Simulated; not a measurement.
**SbH₃ (singlet): PBE, BLYP, r2SCAN, B97M-V, PBE0, B3LYP, wB97M-V, B2PLYP over vertical spin and charge gaps, def2-QZVPP**

How well do these functionals follow the top wave-function level for SbH₃ (singlet) over vertical spin and charge gaps?

Computed with an electronic-structure code, Gaussian basis. Level: def2-QZVPP, all electrons in the functionals, frozen cores in the correlation of double hybrids and RPA.

The runs, in order: PBE, BLYP, r2SCAN, B97M-V, PBE0, B3LYP, wB97M-V, B2PLYP, at charge 0, singlet; charge 0, triplet; charge 1, doublet.

6 further runs of the same task are left out: 6 set aside as unsound or not needed.

### 1 The system

The geometry is a PBE0/def2-TZVP stationary point (not a proven minimum). No spin-orbit coupling is included. Elements past krypton take def2 core potentials.

4 atoms, charge 0, spin multiplicity 1.

Atoms are counted from 1 here; the program's logs count them from 0.

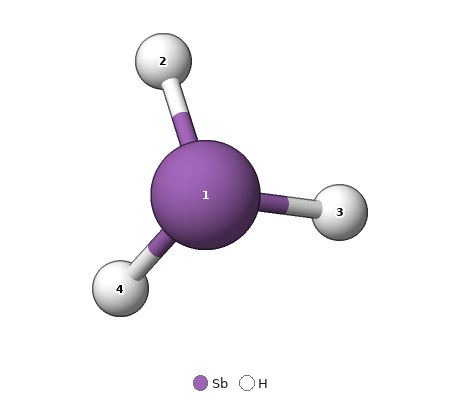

The geometry (antimony purple, hydrogen white); atoms are numbered from 1 in the order of the file.

No dispersion term is added; B97M-V, wB97M-V hold VV10 nonlocal correlation. B3LYP takes the VWN-RPA correlation.

The geometry shown and the zero of energy belong to the point charge 0, singlet. The yardstick, RCCSD(T), and other wave-function levels (R restricted, U unrestricted, valence and pair active spaces) come from earlier runs.

### 2 PBE, charge 0, singlet

Contents of in.yaml:

```yaml
crystal:
  periodic: [false, false, false]
  atoms:
    - {symbol: Sb, position_ang: [0.000114, -0.000006, -0.023295]}
    - {symbol: H, position_ang: [1.406538, 0.011908, 0.944916]}
    - {symbol: H, position_ang: [-0.720262, 1.216511, 0.934174]}
    - {symbol: H, position_ang: [-0.700068, -1.227677, 0.934918]}
basis:
  gaussian: {orbitals: "def2-QZVPP.json"}
hamiltonian: {xc: {name: PBE}}
output: {orbitals: {seedname: orbitals}}
```

On the command line:

```console
$ dft run in.yaml --threads 1 --pin off --events-out ev --progress --plain --max-ram 2393MiB
```

The program printed:

```text
Functional definition: PBE
  name "PBE"
  cite "Perdew, Burke & Ernzerhof, Phys. Rev. Lett. 77, 3865 (1996) doi:10.1103/PhysRevLett.77.3865"
  parent pbe
  parameter kappa = 0.804
  parameter beta = 0.06672455060314922
  exchange = pbe_x(kappa = kappa, mu = beta*pi^2/3)
  correlation = pbe_c(beta = beta)
615 factors; their error is unknown
mean field evaluation 1: about -6584.8205 eV, gradient 1.5e1 eV
mean field evaluation 2: about -6584.7569 eV, gradient 1.9e1 eV
mean field evaluation 4: about -6585.6508 eV, gradient 6.8e-1 eV
mean field evaluation 8: about -6585.6492 eV, gradient 7.9e-2 eV
mean field -6585.64918263 eV, -242.0181435483 hartree, gradient 5.6e-5 eV, S^2 0.000000; 0 other end points of the search recorded, 0 dependent functions left out
reference -6585.64922555 eV, -242.0181451257 hartree; 13, 13 occupied and 159, 159 virtual orbitals, 615 factors
Total energy: -6585.64922555 eV, -242.0181451257 hartree
```

Wall time 2 s (1 thread of Arm Neoverse V1, shared host).

### 3 PBE, charge 0, triplet

in.yaml, as its differences from that of step 2:

```diff
@@ -9,2 +9,3 @@
   gaussian: {orbitals: "def2-QZVPP.json"}
+magnetization: {spin_polarized: true, initial_magnetization: 2}
 hamiltonian: {xc: {name: PBE}}
```

The command is unchanged.

The program printed (excerpt; [...] marks lines left out):

```text
Functional definition: PBE
  name "PBE"
  cite "Perdew, Burke & Ernzerhof, Phys. Rev. Lett. 77, 3865 (1996) doi:10.1103/PhysRevLett.77.3865"
  parent pbe
[...]
615 factors; their error is unknown
[...]
mean field -6580.59848404 eV, -241.8325337988 hartree, gradient 3.5e-6 eV, S^2 2.004450; 14 other end points of the search recorded, 0 dependent functions left out
reference -6580.59853077 eV, -241.8325355158 hartree; 14, 12 occupied and 158, 160 virtual orbitals, 615 factors
Total energy: -6580.59853077 eV, -241.8325355158 hartree
```

Wall time 44 s (1 thread of Arm Neoverse V1, shared host); peak memory 0.34 GiB.

From the report: ⟨S²⟩ of the determinant 2.004 (pure triplet: 2.00).

From charge 0, singlet: +116.5 kcal/mol.

### 4 PBE, charge 1, doublet

in.yaml, as its differences from that of step 3:

```diff
@@ -9,3 +9,4 @@
   gaussian: {orbitals: "def2-QZVPP.json"}
-magnetization: {spin_polarized: true, initial_magnetization: 2}
+total_charge: 1
+magnetization: {spin_polarized: true, initial_magnetization: 1}
 hamiltonian: {xc: {name: PBE}}
```

Launched as before.

The program printed:

```text
Functional definition: PBE
  name "PBE"
  cite "Perdew, Burke & Ernzerhof, Phys. Rev. Lett. 77, 3865 (1996) doi:10.1103/PhysRevLett.77.3865"
  parent pbe
  parameter kappa = 0.804
  parameter beta = 0.06672455060314922
  exchange = pbe_x(kappa = kappa, mu = beta*pi^2/3)
  correlation = pbe_c(beta = beta)
615 factors; their error is unknown
mean field evaluation 1: about -6574.0979 eV, gradient 1.9e1 eV
mean field evaluation 2: about -6572.4247 eV, gradient 3.1e1 eV
mean field evaluation 4: about -6575.7925 eV, gradient 1.3e0 eV
mean field evaluation 8: about -6575.7949 eV, gradient 7.4e-2 eV
mean field evaluation 16: about -6575.7949 eV, gradient 5.0e-5 eV
mean field evaluation 32: about -6573.9358 eV, gradient 1.6e0 eV
mean field -6575.79490417 eV, -241.6560054942 hartree, gradient 5.0e-5 eV, S^2 0.751645; 4 other end points of the search recorded, 0 dependent functions left out
reference -6575.79494576 eV, -241.6560070229 hartree; 13, 12 occupied and 159, 160 virtual orbitals, 615 factors
Total energy: -6575.79494576 eV, -241.6560070229 hartree
```

Wall time 13 s (1 thread of Arm Neoverse V1, shared host); peak memory 0.29 GiB.

From the report: ⟨S²⟩ of the determinant 0.752 (pure doublet: 0.75).

From charge 0, singlet: +227.2 kcal/mol.

### 5 BLYP, charge 0, singlet

in.yaml, as its differences from that of step 4:

```diff
@@ -9,5 +9,2 @@
   gaussian: {orbitals: "def2-QZVPP.json"}
-total_charge: 1
-magnetization: {spin_polarized: true, initial_magnetization: 1}
-hamiltonian: {xc: {name: PBE}}
-output: {orbitals: {seedname: orbitals}}
+hamiltonian: {xc: {name: BLYP}}
```

Launched as before.

The program printed:

```text
Functional definition: BLYP
  name "BLYP"
  cite "Becke, Phys. Rev. A 38, 3098 (1988) doi:10.1103/PhysRevA.38.3098"
  cite "Lee, Yang & Parr, Phys. Rev. B 37, 785 (1988) doi:10.1103/PhysRevB.37.785"
  parameter beta = 0.0042
  parameter a = 0.04918
  parameter b = 0.132
  parameter c = 0.2533
  parameter d = 0.349
  exchange = b88_x(beta = beta)
  correlation = lyp_c(a = a, b = b, c = c, d = d)
615 factors; their error is unknown
mean field evaluation 1: about -6583.5083 eV, gradient 1.6e1 eV
mean field evaluation 2: about -6583.4077 eV, gradient 2.0e1 eV
mean field evaluation 4: about -6584.5054 eV, gradient 7.2e-1 eV
mean field evaluation 8: about -6584.5040 eV, gradient 8.5e-2 eV
mean field -6584.50399327 eV, -241.9760586155 hartree, gradient 5.9e-5 eV, S^2 0.000000; 0 other end points of the search recorded, 0 dependent functions left out
reference -6584.50429856 eV, -241.9760698346 hartree; 13, 13 occupied and 159, 159 virtual orbitals, 615 factors
Total energy: -6584.50429856 eV, -241.9760698346 hartree
```

Run time: 2.2 s. Hardware: 1 thread of Arm Neoverse V1, shared host.

### 6 BLYP, charge 0, triplet

in.yaml, as its differences from that of step 5:

```diff
@@ -9,2 +9,3 @@
   gaussian: {orbitals: "def2-QZVPP.json"}
+magnetization: {spin_polarized: true, initial_magnetization: 2}
 hamiltonian: {xc: {name: BLYP}}
```

The command is unchanged.

The program printed (excerpt; [...] marks lines left out):

```text
Functional definition: BLYP
  name "BLYP"
  cite "Becke, Phys. Rev. A 38, 3098 (1988) doi:10.1103/PhysRevA.38.3098"
  cite "Lee, Yang & Parr, Phys. Rev. B 37, 785 (1988) doi:10.1103/PhysRevB.37.785"
[...]
615 factors; their error is unknown
[...]
mean field -6579.35012381 eV, -241.7866574062 hartree, gradient 4.3e-6 eV, S^2 2.003777; 14 other end points of the search recorded, 0 dependent functions left out
reference -6579.35042805 eV, -241.7866685868 hartree; 14, 12 occupied and 158, 160 virtual orbitals, 615 factors
Total energy: -6579.35042805 eV, -241.7866685868 hartree
```

Wall time 51 s (1 thread of Arm Neoverse V1, shared host); peak memory 0.34 GiB.

From the report: ⟨S²⟩ of the determinant 2.004 (pure triplet: 2.00).

From charge 0, singlet: +118.9 kcal/mol.

### 7 BLYP, charge 1, doublet

in.yaml, as its differences from that of step 6:

```diff
@@ -9,3 +9,4 @@
   gaussian: {orbitals: "def2-QZVPP.json"}
-magnetization: {spin_polarized: true, initial_magnetization: 2}
+total_charge: 1
+magnetization: {spin_polarized: true, initial_magnetization: 1}
 hamiltonian: {xc: {name: BLYP}}
```

Same command.

The program printed:

```text
Functional definition: BLYP
  name "BLYP"
  cite "Becke, Phys. Rev. A 38, 3098 (1988) doi:10.1103/PhysRevA.38.3098"
  cite "Lee, Yang & Parr, Phys. Rev. B 37, 785 (1988) doi:10.1103/PhysRevB.37.785"
  parameter beta = 0.0042
  parameter a = 0.04918
  parameter b = 0.132
  parameter c = 0.2533
  parameter d = 0.349
  exchange = b88_x(beta = beta)
  correlation = lyp_c(a = a, b = b, c = c, d = d)
615 factors; their error is unknown
mean field evaluation 1: about -6572.8292 eV, gradient 2.0e1 eV
mean field evaluation 2: about -6570.8713 eV, gradient 3.3e1 eV
mean field evaluation 4: about -6574.6806 eV, gradient 1.4e0 eV
mean field evaluation 8: about -6574.6833 eV, gradient 7.5e-2 eV
mean field evaluation 16: about -6574.6833 eV, gradient 1.4e-5 eV
mean field evaluation 32: about -6572.7150 eV, gradient 5.8e-4 eV
mean field -6574.68327617 eV, -241.6151539189 hartree, gradient 1.6e-5 eV, S^2 0.751559; 4 other end points of the search recorded, 0 dependent functions left out
reference -6574.68356535 eV, -241.6151645461 hartree; 13, 12 occupied and 159, 160 virtual orbitals, 615 factors
Total energy: -6574.68356535 eV, -241.6151645461 hartree
```

It took 14 s on 1 thread of Arm Neoverse V1, shared host; peak memory 0.29 GiB.

From the report: ⟨S²⟩ of the determinant 0.752 (pure doublet: 0.75).

From charge 0, singlet: +226.5 kcal/mol.

### 8 r2SCAN, charge 0, singlet

in.yaml, as its differences from that of step 7:

```diff
@@ -9,4 +9,2 @@
   gaussian: {orbitals: "def2-QZVPP.json"}
-total_charge: 1
-magnetization: {spin_polarized: true, initial_magnetization: 1}
-hamiltonian: {xc: {name: BLYP}}
+hamiltonian: {xc: {name: r2SCAN}}
```

Same command.

The program printed:

```text
Functional definition: r2SCAN
  name "r2SCAN"
  cite "Furness, Kaplan, Ning, Perdew & Sun, J. Phys. Chem. Lett. 11, 8208 (2020) doi:10.1021/acs.jpclett.0c02405"
  cite "Furness, Kaplan, Ning, Perdew & Sun, J. Phys. Chem. Lett. 11, 9248 (2020) doi:10.1021/acs.jpclett.0c03077"
  parent r2scan
  parameter k0 = 0.174
  parameter k1 = 0.065
  parameter a1 = 4.9479
  exchange = r2scan_x(k0 = k0, k1 = k1, a1 = a1)
  correlation = r2scan_c
615 factors; their error is unknown
mean field evaluation 1: about -6588.0034 eV, gradient 1.2e1 eV
mean field evaluation 2: about -6588.0732 eV, gradient 1.4e1 eV
mean field evaluation 4: about -6588.4832 eV, gradient 5.5e-1 eV
mean field evaluation 8: about -6588.4832 eV, gradient 7.6e-2 eV
mean field evaluation 16: about -6588.4832 eV, gradient 2.0e-5 eV
mean field -6588.48316393 eV, -242.1222904402 hartree, gradient 2.0e-5 eV, S^2 0.000000; 0 other end points of the search recorded, 0 dependent functions left out
reference -6588.48317731 eV, -242.1222909317 hartree; 13, 13 occupied and 159, 159 virtual orbitals, 615 factors
Total energy: -6588.48317731 eV, -242.1222909317 hartree
```

Run time: 4.1 s. Hardware: 1 thread of Arm Neoverse V1, shared host.

### 9 r2SCAN, charge 0, triplet

in.yaml, as its differences from that of step 8:

```diff
@@ -9,2 +9,3 @@
   gaussian: {orbitals: "def2-QZVPP.json"}
+magnetization: {spin_polarized: true, initial_magnetization: 2}
 hamiltonian: {xc: {name: r2SCAN}}
```

The command is unchanged.

The program printed (excerpt; [...] marks lines left out):

```text
Functional definition: r2SCAN
  name "r2SCAN"
  cite "Furness, Kaplan, Ning, Perdew & Sun, J. Phys. Chem. Lett. 11, 8208 (2020) doi:10.1021/acs.jpclett.0c02405"
  cite "Furness, Kaplan, Ning, Perdew & Sun, J. Phys. Chem. Lett. 11, 9248 (2020) doi:10.1021/acs.jpclett.0c03077"
  parent r2scan
[...]
615 factors; their error is unknown
[...]
mean field -6583.45838731 eV, -241.9376333052 hartree, gradient 6.5e-6 eV, S^2 2.010478; 10 other end points of the search recorded, 0 dependent functions left out
reference -6583.45840713 eV, -241.9376340338 hartree; 14, 12 occupied and 158, 160 virtual orbitals, 615 factors
Total energy: -6583.45840713 eV, -241.9376340338 hartree
```

Run time: 94 s. Hardware: 1 thread of Arm Neoverse V1, shared host; peak memory 0.36 GiB.

From the report: ⟨S²⟩ of the determinant 2.010 (pure triplet: 2.00).

From charge 0, singlet: +115.9 kcal/mol.

### 10 r2SCAN, charge 1, doublet

in.yaml, as its differences from that of step 9:

```diff
@@ -9,3 +9,4 @@
   gaussian: {orbitals: "def2-QZVPP.json"}
-magnetization: {spin_polarized: true, initial_magnetization: 2}
+total_charge: 1
+magnetization: {spin_polarized: true, initial_magnetization: 1}
 hamiltonian: {xc: {name: r2SCAN}}
```

The command is unchanged.

The program printed:

```text
Functional definition: r2SCAN
  name "r2SCAN"
  cite "Furness, Kaplan, Ning, Perdew & Sun, J. Phys. Chem. Lett. 11, 8208 (2020) doi:10.1021/acs.jpclett.0c02405"
  cite "Furness, Kaplan, Ning, Perdew & Sun, J. Phys. Chem. Lett. 11, 9248 (2020) doi:10.1021/acs.jpclett.0c03077"
  parent r2scan
  parameter k0 = 0.174
  parameter k1 = 0.065
  parameter a1 = 4.9479
  exchange = r2scan_x(k0 = k0, k1 = k1, a1 = a1)
  correlation = r2scan_c
615 factors; their error is unknown
mean field evaluation 1: about -6577.2880 eV, gradient 1.8e1 eV
mean field evaluation 2: about -6576.6319 eV, gradient 2.5e1 eV
mean field evaluation 4: about -6578.5972 eV, gradient 1.1e0 eV
mean field evaluation 8: about -6578.6001 eV, gradient 7.7e-2 eV
mean field evaluation 16: about -6578.6002 eV, gradient 1.4e-4 eV
mean field -6578.60016290 eV, -241.7590968513 hartree, gradient 1.9e-5 eV, S^2 0.753891; 0 other end points of the search recorded, 0 dependent functions left out
reference -6578.60017715 eV, -241.7590973751 hartree; 13, 12 occupied and 159, 160 virtual orbitals, 615 factors
Total energy: -6578.60017715 eV, -241.7590973751 hartree
```

Run time: 9 s. Hardware: 1 thread of Arm Neoverse V1, shared host.

From the report: ⟨S²⟩ of the determinant 0.754 (pure doublet: 0.75).

From charge 0, singlet: +227.9 kcal/mol.

### 11 B97M-V, charge 0, singlet

in.yaml, as its differences from that of step 10:

```diff
@@ -9,4 +9,2 @@
   gaussian: {orbitals: "def2-QZVPP.json"}
-total_charge: 1
-magnetization: {spin_polarized: true, initial_magnetization: 1}
-hamiltonian: {xc: {name: r2SCAN}}
+hamiltonian: {xc: {name: B97M-V}}
```

The command is unchanged.

The program printed (excerpt; [...] marks lines left out):

```text
Functional definition: B97M-V
  name "B97M-V"
  cite "Mardirossian & Head-Gordon, J. Chem. Phys. 142, 074111 (2015) doi:10.1063/1.4907719"
  cite "Becke, J. Chem. Phys. 107, 8554 (1997) doi:10.1063/1.475007"
  cite "Vydrov & Van Voorhis, J. Chem. Phys. 133, 244103 (2010) doi:10.1063/1.3521275"
  # Of w^i u^j: cxij and so on, Table III.
[...]
  gx(w, u) = cx00 + cx01*u + cx02*u^2 + (cx10 + cx11*u)*w
  gss(w, u) = css00 + css02*u^2 + css10*w + (css32*w^3 + css42*w^4)*u^2
  gos(w, u) = cos00 + cos01*u + cos03*u^3 + cos10*w + cos32*w^3*u^2
[...]
      + integral(e_c_pw_mod_opposite_spin*gos(b97_w_opposite, b97_u_opposite)) + vv10(b, c)
615 factors; their error is unknown
[...]
mean field -6586.10467747 eV, -242.0348826748 hartree, gradient 5.9e-5 eV, S^2 0.000000; 0 other end points of the search recorded, 0 dependent functions left out
reference -6586.10473836 eV, -242.0348849125 hartree; 13, 13 occupied and 159, 159 virtual orbitals, 615 factors
Total energy: -6586.10473836 eV, -242.0348849125 hartree
```

Wall time 9 s (1 thread of Arm Neoverse V1, shared host).

### 12 B97M-V, charge 0, triplet

in.yaml, as its differences from that of step 11:

```diff
@@ -9,2 +9,3 @@
   gaussian: {orbitals: "def2-QZVPP.json"}
+magnetization: {spin_polarized: true, initial_magnetization: 2}
 hamiltonian: {xc: {name: B97M-V}}
```

Same command.

The program printed (excerpt; [...] marks lines left out):

```text
Functional definition: B97M-V
  name "B97M-V"
  cite "Mardirossian & Head-Gordon, J. Chem. Phys. 142, 074111 (2015) doi:10.1063/1.4907719"
  cite "Becke, J. Chem. Phys. 107, 8554 (1997) doi:10.1063/1.475007"
  cite "Vydrov & Van Voorhis, J. Chem. Phys. 133, 244103 (2010) doi:10.1063/1.3521275"
  # Of w^i u^j: cxij and so on, Table III.
[...]
  gx(w, u) = cx00 + cx01*u + cx02*u^2 + (cx10 + cx11*u)*w
  gss(w, u) = css00 + css02*u^2 + css10*w + (css32*w^3 + css42*w^4)*u^2
  gos(w, u) = cos00 + cos01*u + cos03*u^3 + cos10*w + cos32*w^3*u^2
[...]
      + integral(e_c_pw_mod_opposite_spin*gos(b97_w_opposite, b97_u_opposite)) + vv10(b, c)
615 factors; their error is unknown
[...]
mean field -6580.98922746 eV, -241.8468933546 hartree, gradient 4.1e-6 eV, S^2 2.004705; 12 other end points of the search recorded, 0 dependent functions left out
reference -6580.98929390 eV, -241.8468957960 hartree; 14, 12 occupied and 158, 160 virtual orbitals, 615 factors
Total energy: -6580.98929390 eV, -241.8468957960 hartree
```

It took 2.9 min on 1 thread of Arm Neoverse V1, shared host; peak memory 0.47 GiB.

From the report: ⟨S²⟩ of the determinant 2.005 (pure triplet: 2.00).

From charge 0, singlet: +118.0 kcal/mol.

### 13 B97M-V, charge 1, doublet

in.yaml, as its differences from that of step 12:

```diff
@@ -9,3 +9,4 @@
   gaussian: {orbitals: "def2-QZVPP.json"}
-magnetization: {spin_polarized: true, initial_magnetization: 2}
+total_charge: 1
+magnetization: {spin_polarized: true, initial_magnetization: 1}
 hamiltonian: {xc: {name: B97M-V}}
```

Same command.

The program printed (excerpt; [...] marks lines left out):

```text
Functional definition: B97M-V
  name "B97M-V"
  cite "Mardirossian & Head-Gordon, J. Chem. Phys. 142, 074111 (2015) doi:10.1063/1.4907719"
  cite "Becke, J. Chem. Phys. 107, 8554 (1997) doi:10.1063/1.475007"
  cite "Vydrov & Van Voorhis, J. Chem. Phys. 133, 244103 (2010) doi:10.1063/1.3521275"
  # Of w^i u^j: cxij and so on, Table III.
[...]
  gx(w, u) = cx00 + cx01*u + cx02*u^2 + (cx10 + cx11*u)*w
  gss(w, u) = css00 + css02*u^2 + css10*w + (css32*w^3 + css42*w^4)*u^2
  gos(w, u) = cos00 + cos01*u + cos03*u^3 + cos10*w + cos32*w^3*u^2
[...]
      + integral(e_c_pw_mod_opposite_spin*gos(b97_w_opposite, b97_u_opposite)) + vv10(b, c)
615 factors; their error is unknown
[...]
mean field -6576.17238966 eV, -241.6698778303 hartree, gradient 4.1e-5 eV, S^2 0.751638; 0 other end points of the search recorded, 0 dependent functions left out
reference -6576.17244822 eV, -241.6698799823 hartree; 13, 12 occupied and 159, 160 virtual orbitals, 615 factors
Total energy: -6576.17244822 eV, -241.6698799823 hartree
```

Wall time 16 s (1 thread of Arm Neoverse V1, shared host); peak memory 0.26 GiB.

From the report: ⟨S²⟩ of the determinant 0.752 (pure doublet: 0.75).

From charge 0, singlet: +229.0 kcal/mol.

### 14 PBE0, charge 0, singlet

in.yaml, as its differences from that of step 13:

```diff
@@ -9,4 +9,3 @@
   gaussian: {orbitals: "def2-QZVPP.json"}
-total_charge: 1
-magnetization: {spin_polarized: true, initial_magnetization: 1}
-hamiltonian: {xc: {name: B97M-V}}
+hamiltonian: {xc: {name: PBE0}}
+output: {orbitals: {seedname: orbitals}}
```

Same command.

The program printed:

```text
Functional definition: PBE0
  name "PBE0"
  cite "Adamo & Barone, J. Chem. Phys. 110, 6158 (1999) doi:10.1063/1.478522"
  cite "Perdew, Burke & Ernzerhof, Phys. Rev. Lett. 77, 3865 (1996) doi:10.1103/PhysRevLett.77.3865"
  parent pbe
  parameter a = 0.25
  parameter kappa = 0.804
  parameter beta = 0.06672455060314922
  exchange = (1 - a)*pbe_x(kappa = kappa, mu = beta*pi^2/3) + a*exact_x
  correlation = pbe_c(beta = beta)
644 factors; their error is unknown
mean field evaluation 1: about -6585.7337 eV, gradient 9.4e0 eV
mean field evaluation 2: about -6585.8561 eV, gradient 8.7e0 eV
mean field evaluation 4: about -6585.9954 eV, gradient 2.6e-1 eV
mean field evaluation 8: about -6586.0399 eV, gradient 1.6e-2 eV
mean field -6586.03992552 eV, -242.0325030846 hartree, gradient 7.9e-6 eV, S^2 0.000000; 0 other end points of the search recorded, 0 dependent functions left out
reference -6586.03995757 eV, -242.0325042625 hartree; 13, 13 occupied and 159, 159 virtual orbitals, 644 factors
Total energy: -6586.03995757 eV, -242.0325042625 hartree
```

Wall time 2.8 s (1 thread of Arm Neoverse V1, shared host).

### 15 PBE0, charge 0, triplet

in.yaml, as its differences from that of step 14:

```diff
@@ -9,2 +9,3 @@
   gaussian: {orbitals: "def2-QZVPP.json"}
+magnetization: {spin_polarized: true, initial_magnetization: 2}
 hamiltonian: {xc: {name: PBE0}}
```

The command is unchanged.

The program printed (excerpt; [...] marks lines left out):

```text
Functional definition: PBE0
  name "PBE0"
  cite "Adamo & Barone, J. Chem. Phys. 110, 6158 (1999) doi:10.1063/1.478522"
  cite "Perdew, Burke & Ernzerhof, Phys. Rev. Lett. 77, 3865 (1996) doi:10.1103/PhysRevLett.77.3865"
  parent pbe
[...]
644 factors; their error is unknown
[...]
mean field -6580.98714613 eV, -241.8468168672 hartree, gradient 6.2e-6 eV, S^2 2.006911; 6 other end points of the search recorded, 0 dependent functions left out
reference -6580.98718179 eV, -241.8468181775 hartree; 14, 12 occupied and 158, 160 virtual orbitals, 644 factors
Total energy: -6580.98718179 eV, -241.8468181775 hartree
```

Run time: 40 s. Hardware: 1 thread of Arm Neoverse V1, shared host; peak memory 0.4 GiB.

From the report: ⟨S²⟩ of the determinant 2.007 (pure triplet: 2.00).

From charge 0, singlet: +116.5 kcal/mol.

(Part 1 of 2 ends here.)
